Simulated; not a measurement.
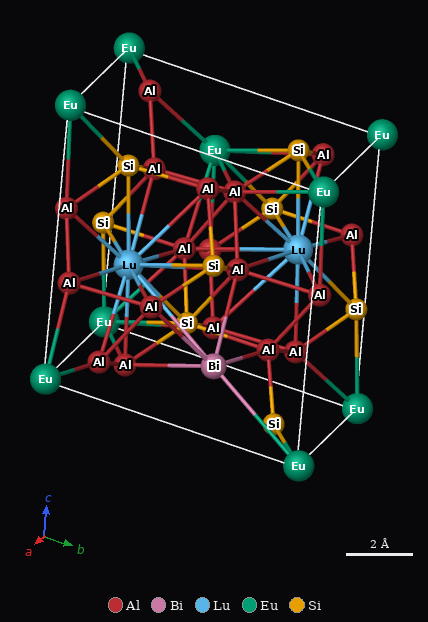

**Figure 1.** The structure as given in the input (ball-and-stick view of the cell of the calculation, seen slightly off an axis). An atom can appear more than once, as a periodic image.

# Single-point calculation, with input and output: Eu$_{2}$Lu$_{2}$Al$_{15}$BiSi$_{5}$ (part 1 of 3)

Eu$_{2}$Lu$_{2}$Al$_{15}$BiSi$_{5}$ (25 atoms in the cell), computed with DFT PBEsol, scalar-relativistic, plane waves, PAW, spin-polarised.

The structure derives from a Materials Project entry. It belongs to a series of runs on one base structure; here: search for the state of the open shells. Figures and captions count atoms from 1; the log counts them from 0 in places.

Input file
```yaml
crystal:
  lattice:
    - [-2.0629371153, -6.1888113458, 5.5987536032]
    - [-6.1888113458, 2.0629371153, -5.5987536032]
    - [6.1888113458, -2.0629371153, -5.5987536032]
  atoms:
    - { symbol: Al, position: [0.5022250494, 0.2485805065, 0.7471213176] }
    - { symbol: Al, position: [0.1004804091, 0.4475430071, 0.1459198013] }
    - { symbol: Al, position: [0.3044808816, 0.8501930047, 0.9483636912] }
    - { symbol: Al, position: [0.8982331236, 0.0437865899, 0.3476773849] }
    - { symbol: Al, position: [0.6981492791, 0.6436308425, 0.5448929882] }
    - { symbol: Al, position: [0.6970850081, 0.1439516081, 0.0492117108] }
    - { symbol: Al, position: [0.3007611796, 0.350577415, 0.4457025482] }
    - { symbol: Al, position: [0.5022975098, 0.7477529141, 0.2433437702] }
    - { symbol: Al, position: [0.0948208541, 0.9450595788, 0.6411222865] }
    - { symbol: Al, position: [0.8989661954, 0.5419863918, 0.8502656836] }
    - { symbol: Al, position: [0.8011010598, 0.9879610068, 0.5826361289] }
    - { symbol: Al, position: [0.40412647, 0.1847264573, 0.9906330643] }
    - { symbol: Al, position: [0.599517896, 0.5848670826, 0.7895564639] }
    - { symbol: Al, position: [0.2008117062, 0.7914674468, 0.187978243] }
    - { symbol: Al, position: [-0.0049171998, 0.3863403996, 0.3891265845] }
    - { symbol: Bi, position: [0.8001595347, 0.6060482356, 0.2017186745] }
    - { symbol: Lu, position: [0.4047330313, 0.807913625, 0.6091511384] }
    - { symbol: Lu, position: [0.6025514184, 0.2046321187, 0.4047148737] }
    - { symbol: Eu, position: [0.2045641937, 0.4135580323, 0.8048281434], spin: 6.0 }
    - { symbol: Eu, position: [0.0033311379, 0.0084426286, 0.0081360935], spin: 6.0 }
    - { symbol: Si, position: [0.7986355951, 0.2097502276, 0.8089172003] }
    - { symbol: Si, position: [0.3921353887, 0.4051616145, 0.2105084997] }
    - { symbol: Si, position: [0.5980148423, 0.8144880814, 0.0140551868] }
    - { symbol: Si, position: [0.1978386938, 0.0093514704, 0.4113421618] }
    - { symbol: Si, position: [-0.000454557, 0.611451444, 0.6120282709] }
basis:
  ecutwfc: 420
kpoints:
  mp_grid: { grid: [1, 1, 1], shift: [0.0, 0.0, 0.0] }
hamiltonian:
  xc: pbesol
scf:
  occupations: { method: gaussian, width: 0.05 }
output:
  forces: true
  stress: true
  eigenvalues: true
  populations: true
  hubbard: { sites: [{ species: Eu, l: f }] }
magnetization:
  spin_polarized: true
```

Run on 8 threads of Arm Neoverse V1, 24 GiB of memory available, shared host.

Launched with:
```bash
dft run input.yaml --threads 8 --pin off --max-ram 14336MiB --backend cpu --events-out ev --progress --plain --runs-dir out
```

The program's output
```
Warning: where an SCF of this run starts from atoms to list the orders of its open shells, Eu (sites 18, 19, from 0) starts with 6.32 μB on its 4f shell, in the place of the 6.00 μB that the deck gives it: an open f shell starts with all that it can hold by Hund's first rule. To start from spheres of the given moment, type scf.initial_density.shell_occupations: []
Lu: projections on atomic orbitals take those of the free atom [Kr 4d10] 4f14 5s2 5p6 5d1 6s2, of charge +0.00 (hamiltonian.pseudopotentials.projection_atoms); the dataset's partial waves leave at most 5.1e-5 of an orbital's norm unspanned inside its sphere
Eu: projections on atomic orbitals take those of the free atom [Kr 4d10] 4f7 5s2 5p6 5d0 6s2, of charge +0.00 (hamiltonian.pseudopotentials.projection_atoms); the dataset's partial waves leave at most 1.0e-3 of an orbital's norm unspanned inside its sphere
Engine: dft, aarch64-unknown-linux-gnu
Pseudopotentials: kind: paw
Pseudopotential: Al, paw, valence charge 3, recommended cutoff 420 eV (normal), Al.paw
Pseudopotential: Bi, paw, valence charge 15, recommended cutoff 420 eV (normal), Bi.paw
Pseudopotential: Lu, paw, valence charge 25, recommended cutoff 420 eV (normal), Lu.paw
Pseudopotential: Eu, paw, valence charge 17, recommended cutoff 420 eV (normal), Eu.paw
Pseudopotential: Si, paw, valence charge 4, recommended cutoff 420 eV (normal), Si.paw
Functional definition: PBEsol
  exchange = pbesol_x
  correlation = pbesol_c
Crystal: 25 atoms, lattice volume = 476.533 Å³
Basis set: ecut = 420 eV, 9279 PW (Γ), exchange–correlation on 120×120×120 points (8 copies of the dense FFT grid, shifted against one another)
Bands: 113, of which v1, the nominal top of the filled ones, is band 82 counted from 1 (81 counted from 0)
Symmetry: 1 space group operations
Space group: P1 (ITA 1), of the structure as read, at distance tolerance 7.8e-5 Å
Magnetic group: BNS 1.1 (UNI 1), of the structure as read, at distance tolerance 7.8e-5 Å
k-points: 1
Non-local potential: Al, projectors of the file, l = 0: 2, l = 1: 2, l = 2: 1
Non-local potential: Bi, projectors of the file, l = 0: 2, l = 1: 2, l = 2: 2, l = 3: 2
Non-local potential: Lu, projectors of the file, l = 0: 3, l = 1: 2, l = 2: 2, l = 3: 3
Non-local potential: Eu, projectors of the file, l = 0: 3, l = 1: 2, l = 2: 2, l = 3: 3
Non-local potential: Si, projectors of the file, l = 0: 2, l = 1: 2, l = 2: 2
PAW form: soft (Blöchl's): semilocal exchange-correlation on the pseudo side does not see the compensation charge
PAW frozen core: Al, regenerated for the run's functional, and the local potential with it (the file was generated under x = pbe(κ = 0.804, μ = 0.2195149727645171), c = pbe(β = 0.06672455060314922))
PAW frozen core: Bi, regenerated for the run's functional, and the local potential with it (the file was generated under x = pbe(κ = 0.804, μ = 0.2195149727645171), c = pbe(β = 0.06672455060314922))
PAW frozen core: Lu, regenerated for the run's functional, and the local potential with it (the file was generated under x = pbe(κ = 0.804, μ = 0.2195149727645171), c = pbe(β = 0.06672455060314922))
PAW frozen core: Eu, regenerated for the run's functional, and the local potential with it (the file was generated under x = pbe(κ = 0.804, μ = 0.2195149727645171), c = pbe(β = 0.06672455060314922))
PAW frozen core: Si, regenerated for the run's functional, and the local potential with it (the file was generated under x = pbe(κ = 0.804, μ = 0.2195149727645171), c = pbe(β = 0.06672455060314922))
PAW one-centre angular grid: Al, 110 points (default); XC on 64 Gauss nodes
PAW one-centre angular grid: Bi, 590 points (default); XC on 64 Gauss nodes
PAW one-centre angular grid: Lu, 590 points (default); XC on 64 Gauss nodes
PAW one-centre angular grid: Eu, 590 points (default); XC on 64 Gauss nodes
PAW one-centre angular grid: Si, 110 points (default); XC on 64 Gauss nodes
Initial density: superposition of atomic densities (chi_scale 0.1, normalization cell, long waves kept (reshape's long-wave potential 0.03 eV rms))
Starting moments: Σ|m| = 12 μB on 2 of 25 sites
Initial wavefunctions: pseudopotential atomic-orbital guess
Functional: x = pbesol(κ = 0.804, μ = 0.12345679012345678), c = pbesol(β = 0.046)
```

Time and hardware: the PBEsol single point behind this (25 atoms in its input) took 6.6 s of wall time on 8 threads of Arm Neoverse V1. The machine was shared, so the time is rough. The program was a development build.
